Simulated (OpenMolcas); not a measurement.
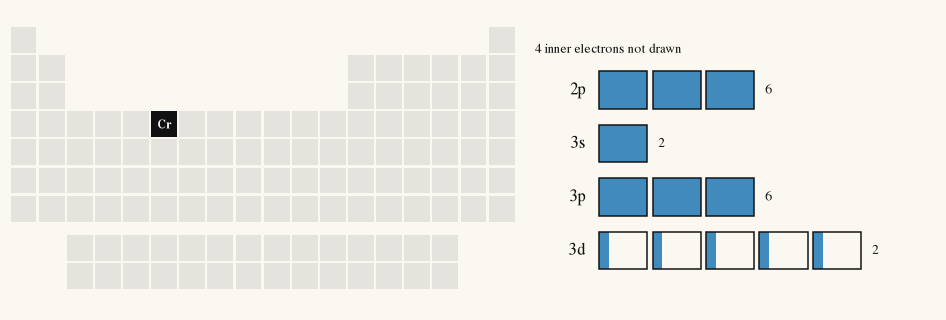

Figure 1. Left, the place of chromium in the periodic table; right, the outer shells of the leading configuration of the lowest level: a box for each of the 2l + 1 orbitals, shaded by the share of the shell that is filled, with the electron count at the right.

## Multiconfigurational calculation, with input and output: Cr⁴⁺

System: Cr⁴⁺, among 6 point charges of −0.5 e at 2.01 Å, trigonal prism (D3h), axial distortion 0.89, whose field is part of the energies.
Method: state-averaged CASSCF, active space 2 electrons in the shell 3d, basis ANO-RCC-VDZP, DKH2 scalar Hamiltonian, spin-orbit coupling by RASSI with atomic mean-field integrals (OpenMolcas).

### Log (extracts)
```
--- SEWARD ---
Basis set label: CR.ANO-RCC...5S4P2D1F.

      Electronic valence basis set:
      ------------------
      Associated Effective Charge  24.000000 au
      Associated Actual Charge     24.000000 au
      Nuclear Model: Point charge

      Shell  nPrim  nBasis  Cartesian Spherical Contaminant
         s      21       5        X
         p      15       4        X
         d      10       2                 X
         f       6       1                 X
                  Relativistic Douglas-Kroll-Hess integrals:
                    - DKH order of Hamiltonian: 2
                    - DKH order of Properties : 0
                  Atomic mean-field integrals
--- RASSCF ---
Wave function specifications:
      -----------------------------

      Number of closed shell electrons          18
      Number of electrons in active shells       2
      Max number of holes in RAS1 space          0
      Max nr of electrons in RAS3 space          0
      Number of inactive orbitals                9
      Number of active orbitals                  5
      Number of secondary orbitals              20
      Spin quantum number                      1.0
      State symmetry                             1
Orbital specifications:
      -----------------------

      Symmetry species                           1
                                                 a
      Frozen orbitals                            0
      Inactive orbitals                          9
      Active orbitals                            5
      RAS1 orbitals                              0
      RAS2 orbitals                              5
      RAS3 orbitals                              0
      Secondary orbitals                        20
      Deleted orbitals                           0
      Number of basis functions                 34
      Number of CSFs                            10
      Number of root(s) required                10
      Iter CI   SX   CI       RASSCF       Energy    max ROT     max BLB   max BLB  Level Ln srch  Step   QN
          iter iter root      energy       change     param      element    value   shift minimum  type update
 Nr of preliminary CI iterations:   1
      Total energies have been shifted. Add                -1000.00 au
        1   1    7    0   -48.67922883    0.00E+00  -2.89E-01*   9  22 1 -6.01E-01*  0.00   0.00    SX    NO
        2   1    7    0   -49.11949581   -4.40E-01* -3.19E-02    7  20 1  1.78E-01*  0.00   0.00    SX    NO
        3   1    6    0   -49.13061379   -1.11E-02* -2.43E-02    9  22 1 -3.03E-02*  0.00   0.00    SX    NO
        4   1    6    0   -49.13171069   -1.10E-03*  9.83E-03    7  20 1  1.49E-02*  0.00   0.00    SX    NO
        5   1    6    0   -49.13189785   -1.87E-04* -2.95E-03    9  22 1 -6.17E-03*  0.00   0.69    QN   YES
        6   1    5    0   -49.13194317   -4.53E-05* -5.98E-04   12  15 1  1.44E-04*  0.00   1.02    QN   YES
        7   1    5    0   -49.13194322   -5.52E-08*  2.51E-04   12  15 1 -1.02E-04*  0.00   0.63    QN   YES
        8   1    3    0   -49.13194325   -2.91E-08*  4.15E-06    8  10 1 -2.82E-06   0.00   1.00    QN   YES
        9   1    3    0   -49.13194325   -1.16E-11   1.57E-06    8  10 1 -8.80E-07   0.00   0.72    QN   YES
      Convergence after  9 iterations
       10   1    3    0   -49.13194325   -4.32E-12   1.57E-06    8  10 1 -2.66E-07   0.00   0.72    QN   YES
      Natural orbitals and occupation numbers for root  1
      sym 1:   0.500000   0.500000   0.000000   0.500000   0.500000
      Natural orbitals and occupation numbers for root  2
      sym 1:   0.500000   0.500000   0.000000   0.500000   0.500000
      Natural orbitals and occupation numbers for root  3
      sym 1:   1.000000   0.000000   1.000000   0.000000   0.000000
::    RASSCF root number  1 Total energy:  -1049.15985018
::    RASSCF root number  2 Total energy:  -1049.15984932
::    RASSCF root number  3 Total energy:  -1049.15983323
::    RASSCF root number  4 Total energy:  -1049.15983323
::    RASSCF root number  5 Total energy:  -1049.15654314
::    RASSCF root number  6 Total energy:  -1049.15654314
::    RASSCF root number  7 Total energy:  -1049.15523772
::    RASSCF root number  8 Total energy:  -1049.07752591
::    RASSCF root number  9 Total energy:  -1049.06710831
::    RASSCF root number 10 Total energy:  -1049.06710831
--- RASSCF ---
Wave function specifications:
      -----------------------------

      Number of closed shell electrons          18
      Number of electrons in active shells       2
      Max number of holes in RAS1 space          0
      Max nr of electrons in RAS3 space          0
      Number of inactive orbitals                9
      Number of active orbitals                  5
      Number of secondary orbitals              20
      Spin quantum number                      0.0
      State symmetry                             1
Orbital specifications:
      -----------------------

      Symmetry species                           1
                                                 a
      Frozen orbitals                            0
      Inactive orbitals                          9
      Active orbitals                            5
      RAS1 orbitals                              0
      RAS2 orbitals                              5
      RAS3 orbitals                              0
      Secondary orbitals                        20
      Deleted orbitals                           0
      Number of basis functions                 34
      Number of CSFs                            15
      Number of root(s) required                15
      Iter CI   SX   CI       RASSCF       Energy    max ROT     max BLB   max BLB  Level Ln srch  Step   QN
          iter iter root      energy       change     param      element    value   shift minimum  type update
 Nr of preliminary CI iterations:   1
      Total energies have been shifted. Add                -1000.00 au
        1   1    6    0   -49.04689278    0.00E+00  -1.61E-02   13  26 1 -8.45E-03*  0.00   0.00    SX    NO
        2   1    5    0   -49.04742690   -5.34E-04* -4.39E-03    9  22 1 -8.46E-03*  0.00   0.00    SX    NO
        3   1    6    0   -49.04747987   -5.30E-05* -1.94E-03    9  22 1  3.20E-03*  0.00   0.00    SX    NO
        4   1    5    0   -49.04748894   -9.07E-06*  8.11E-04    9  22 1 -1.35E-03*  0.00   0.00    SX    NO
        5   1    5    0   -49.04749055   -1.61E-06*  2.39E-04    9  22 1  5.67E-04*  0.00   0.70    QN   YES
        6   1    4    0   -49.04749091   -3.54E-07*  2.41E-05   12  15 1 -6.14E-06   0.00   1.00    QN   YES
        7   1    4    0   -49.04749091   -1.36E-10   8.02E-06   12  15 1  3.05E-06   0.00   0.67    QN   YES
      Convergence after  7 iterations
        8   1    4    0   -49.04749091   -4.55E-11   8.02E-06    8  10 1  5.26E-08   0.00   0.67    QN   YES
      Natural orbitals and occupation numbers for root  1
      sym 1:   0.626465   0.148666   0.449739   0.148666   0.626465
      Natural orbitals and occupation numbers for root  2
      sym 1:   0.547232   0.547232  -0.000000   0.452768   0.452768
      Natural orbitals and occupation numbers for root  3
      sym 1:   0.000000   0.452768   0.547232   0.547232   0.452768
::    RASSCF root number  1 Total energy:  -1049.08838168
::    RASSCF root number  2 Total energy:  -1049.08575551
::    RASSCF root number  3 Total energy:  -1049.08575551
::    RASSCF root number  4 Total energy:  -1049.08430825
::    RASSCF root number  5 Total energy:  -1049.08430825
::    RASSCF root number  6 Total energy:  -1049.05615765
::    RASSCF root number  7 Total energy:  -1049.05615765
::    RASSCF root number  8 Total energy:  -1049.04693793
::    RASSCF root number  9 Total energy:  -1049.04693791
::    RASSCF root number 10 Total energy:  -1049.04116230
::    RASSCF root number 11 Total energy:  -1049.04116230
::    RASSCF root number 12 Total energy:  -1049.03886680
::    RASSCF root number 13 Total energy:  -1049.03886679
::    RASSCF root number 14 Total energy:  -1049.03824107
::    RASSCF root number 15 Total energy:  -1048.87936401
--- RASSI ---
SPIN-FREE ENERGIES:
  (Shifted by EMIN (a.u.) =      -1049.1598501835)

 SF State       Relative EMIN(au)   Rel lowest level(eV)    D:o, cm**(-1)      L_eff

     1             0.0000000000        0.0000000000              0.0000         3.0
     2             0.0000008597        0.0000233938              0.1887         3.0
     3             0.0000169494        0.0004612175              3.7200         3.0
     4             0.0000169500        0.0004612330              3.7201         3.0
     5             0.0033070393        0.0899891240            725.8112         3.0
     6             0.0033070406        0.0899891600            725.8115         3.0
     7             0.0046124669        0.1255116194           1012.3195         3.0
    11             0.0714685060        1.9447571204          15685.5240         2.0
    12             0.0740946685        2.0162186446          16261.9001         2.0
    13             0.0740946694        2.0162186672          16261.9002         2.0
    14             0.0755419304        2.0556006467          16579.5373         2.0
    15             0.0755419304        2.0556006467          16579.5373         2.0
     8             0.0823242748        2.2401576394          18068.0899         1.0
     9             0.0927418736        2.5236349441          20354.4885         1.0
    10             0.0927418772        2.5236350411          20354.4893         1.0
    16             0.1036925363        2.8216176552          22757.8812         4.0
    17             0.1036925363        2.8216176552          22757.8812         4.0
    18             0.1129122527        3.0724989203          24781.3750         4.0
    19             0.1129122783        3.0724996162          24781.3807         4.0
    20             0.1186878878        3.2296619581          26048.9804         4.0
    21             0.1186878878        3.2296619581          26048.9804         4.0
    22             0.1209833885        3.2921257150          26552.7846         4.0
    23             0.1209833919        3.2921258058          26552.7853         4.0
    24             0.1216091137        3.3091525640          26690.1154         4.0
    25             0.2804861719        7.6324175589          61559.5992         0.0
     Dipole printing threshold changed to   1.00000000E+00

++ Dipole transition strengths (spin-free states):
   -----------------------------------------------
     for osc. strength at least  1.00000000E+00

  ( Max oscillator strength is only    1.2995291410568581E-007 )
--
Eigenvalues of complex Hamiltonian:
   -----------------------------------
  (Shifted by EMIN (a.u.) =      -1049.1598501835)

 SO State       Relative EMIN(au)   Rel lowest level(eV)    D:o, cm**(-1)     J-value

     1            -0.0030824728        0.0000000000              0.0000         1.0
     2            -0.0030824726        0.0000000057              0.0000         1.0
     3            -0.0021938047        0.0241818909            195.0401         2.1
     4            -0.0021938044        0.0241819004            195.0402         2.1
     5            -0.0007755742        0.0627739094            506.3057         1.3
     6            -0.0007749291        0.0627914643            506.4473         1.3
     7             0.0000373609        0.0848950013            684.7244         2.5
     8             0.0000373612        0.0848950075            684.7244         2.5
     9             0.0006250237        0.1008861210            813.7014         2.0
    10             0.0022955347        0.1463430407           1180.3362         1.6
    11             0.0022955347        0.1463430407           1180.3362         1.6
    12             0.0023117259        0.1467836251           1183.8898         2.9
    13             0.0023119404        0.1467894628           1183.9369         2.9
    14             0.0024113403        0.1494942709           1205.7526         2.7
    15             0.0024113405        0.1494942769           1205.7527         2.7
    16             0.0025390749        0.1529701074           1233.7871         3.0
    17             0.0047279279        0.2125318301           1714.1848         3.4
    18             0.0047279280        0.2125318337           1714.1848         3.4
    19             0.0060826951        0.2493969236           2011.5218         3.8
    20             0.0060826958        0.2493969438           2011.5220         3.8
    21             0.0064207145        0.2585949005           2085.7085         4.0
    22             0.0712259134        2.0220341996          16308.8057         2.0
    23             0.0737624738        2.0910575224          16865.5163         1.8
    24             0.0737624746        2.0910575443          16865.5165         1.8
    25             0.0753390476        2.1339582833          17211.5343         1.1
    26             0.0753390476        2.1339582834          17211.5343         1.1
    27             0.0823976483        2.3260325919          18760.7181         1.4
    28             0.0825335305        2.3297301365          18790.5408         1.2
    29             0.0825335306        2.3297301385          18790.5408         1.2
    30             0.0919693989        2.5864931959          20861.4745         1.0
    31             0.0921489958        2.5913802747          20900.8915         1.2
    32             0.0929380835        2.6128524460          21074.0762         1.4
    33             0.0929380870        2.6128525417          21074.0770         1.4
    34             0.0937839777        2.6358703999          21259.7285         1.0
    35             0.0937839777        2.6358703998          21259.7285         1.0
    36             0.1037157506        2.9061277093          23439.5007         1.6
    37             0.1037157506        2.9061277093          23439.5007         1.6
    38             0.1129334923        3.1569552368          25462.5612         2.9
    39             0.1129335178        3.1569559315          25462.5668         2.9
    40             0.1187123938        3.3142071591          26730.8835         3.5
    41             0.1187123938        3.3142071591          26730.8835         3.5
Weights of the five most important spin-orbit-free states for each spin-orbit state.

 SO State  Total energy (au)           Spin-free states, spin, and weights
 -------------------------------------------------------------------------------------------------------
    1        -0.003082       1 1.0  0.3889    2 1.0  0.3888    3 1.0  0.2089    5 1.0  0.0063    6 1.0  0.0063
    2        -0.003082       1 1.0  0.3889    2 1.0  0.3888    4 1.0  0.2089    5 1.0  0.0063    6 1.0  0.0063
    3        -0.002194       3 1.0  0.4386    4 1.0  0.4386    5 1.0  0.1128    7 1.0  0.0093   13 0.0  0.0008
    4        -0.002194       3 1.0  0.4386    4 1.0  0.4386    6 1.0  0.1128    7 1.0  0.0093   12 0.0  0.0008
    5        -0.000776       1 1.0  0.7505    4 1.0  0.1248    3 1.0  0.1248   19 0.0  0.0000    2 1.0  0.0000
    6        -0.000775       2 1.0  0.7504    4 1.0  0.1248    3 1.0  0.1248   18 0.0  0.0000    1 1.0  0.0000
    7         0.000037       3 1.0  0.6618    1 1.0  0.1086    2 1.0  0.1085    5 1.0  0.0605    6 1.0  0.0605
    8         0.000037       4 1.0  0.6618    1 1.0  0.1086    2 1.0  0.1085    5 1.0  0.0605    6 1.0  0.0605
    9         0.000625       6 1.0  0.3389    5 1.0  0.3389    7 1.0  0.3211   11 0.0  0.0011   24 0.0  0.0000
   10         0.002296       2 1.0  0.5000    1 1.0  0.4998   17 0.0  0.0001   16 0.0  0.0001    3 1.0  0.0000
   11         0.002296       2 1.0  0.5000    1 1.0  0.4998   16 0.0  0.0001   17 0.0  0.0001    3 1.0  0.0000
   12         0.002312       3 1.0  0.3752    4 1.0  0.3752    1 1.0  0.2495   19 0.0  0.0002    6 1.0  0.0000
```

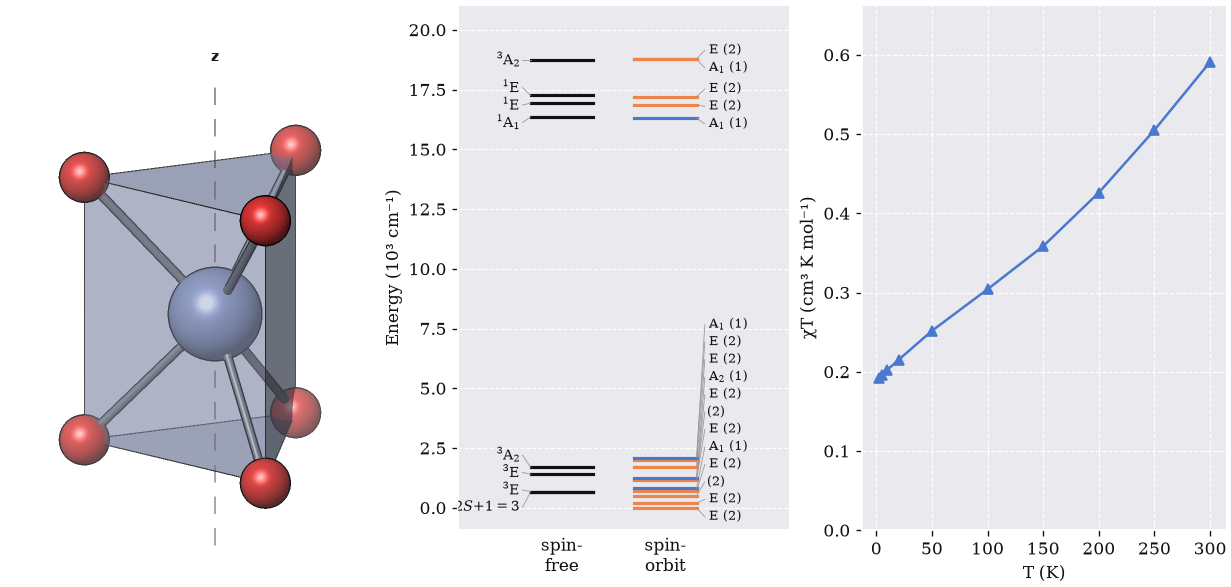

Figure 2. Cr⁴⁺ (3d²) among 6 point charges of −0.5 e at 2.01 Å, arranged as: trigonal prism (D3h), axial distortion 0.89, with its levels and susceptibility. Labels give the representation in O, Td, D4 or D3 as the site allows (double group for half-integer spin) where it could be assigned and, in brackets, the degeneracy; spin-free states, where drawn, share the zero of the spin-orbit levels. Powder susceptibility by Van Vleck's formula. The ground level is E, doubly degenerate, 100 % from states of spin multiplicity 3. Its principal g values are 0.00, 0.00 and 2.47, easy-axis. The next level lies at 195 cm⁻¹ (E). χT is 0.193 cm³ K mol⁻¹ at 2 K and 0.591 at 300 K, an effective moment of 2.17 μB.

### Input
```
&GATEWAY
Coord
1

Cr 0.0 0.0 0.0
Basis=ANO-RCC-VDZP
Group=NoSym
NoMove
AngMom=0.0 0.0 0.0
AMFI
XField
6 Angstrom 0
1.388648 0.000000 1.453188 -0.500000
-0.694324 1.202605 1.453188 -0.500000
-0.694324 -1.202605 1.453188 -0.500000
1.388648 0.000000 -1.453188 -0.500000
-0.694324 1.202605 -1.453188 -0.500000
-0.694324 -1.202605 -1.453188 -0.500000
&SEWARD
&RASSCF
FileOrb=start.orb
Symmetry=1
Spin=3
nActEl=2 0 0
Inactive=9
Ras2=5
CIRoot=10 10 1
SDav=10
CIMx=300
Iter=120 100
PrWF=0.3
OrbListing=Nothing
MaxOrb=0
>>> COPY $Project.JobIph JOB001
&RASSCF
FileOrb=start.orb
Symmetry=1
Spin=1
nActEl=2 0 0
Inactive=9
Ras2=5
CIRoot=15 15 1
SDav=15
CIMx=300
Iter=120 100
PrWF=0.3
OrbListing=Nothing
MaxOrb=0
>>> COPY $Project.JobIph JOB002
&RASSI
NrOfJobIphs=2 10 15
1 2 3 4 5 6 7 8 9 10
1 2 3 4 5 6 7 8 9 10 11 12 13 14 15
IphNames
JOB001
JOB002
EJob
SpinOrbit
DIPRint=1.0
SOCoupling=1000.0
Subsets=2
Property=9
'ANGMOM' 1 'ANGMOM' 2 'ANGMOM' 3 'MLTPL  1' 1 'MLTPL  1' 2 'MLTPL  1' 3
'AMFI' 1 'AMFI' 2 'AMFI' 3
SOProperty=3
'ANGMOM' 1 'ANGMOM' 2 'ANGMOM' 3
```

The file start.orb holds starting orbitals from an earlier step. A driver script formed the levels outside the program, from RASSI's spin-orbit matrix and the active-space energies, averaged over the components of each term or state.

Command:
```bash
OMP_NUM_THREADS=1 MOLCAS_MEM=1689 MOLCAS_PROJECT=a pymolcas a.inp > a.log  # once for each step of the input, in one work folder
```

### Results in brief

| quantity | value |
| --- | --- |
| outcome | converged |
| energy of the lowest spin-free term | −1049.15985 hartree |
| energy of the lowest spin-orbit level | −1049.16293 hartree |
| largest spread among components of a term | 0.2 cm⁻¹ |
| hardware | 1 thread of Arm Neoverse V2, 24 GiB of memory available, shared host |
| wall time | 4.6 s |

### Notes

Without dynamic correlation the splittings between terms come out too large, often by 20 to 50 %. Caveats: point charges lack covalency, field too small at true ligand charges.
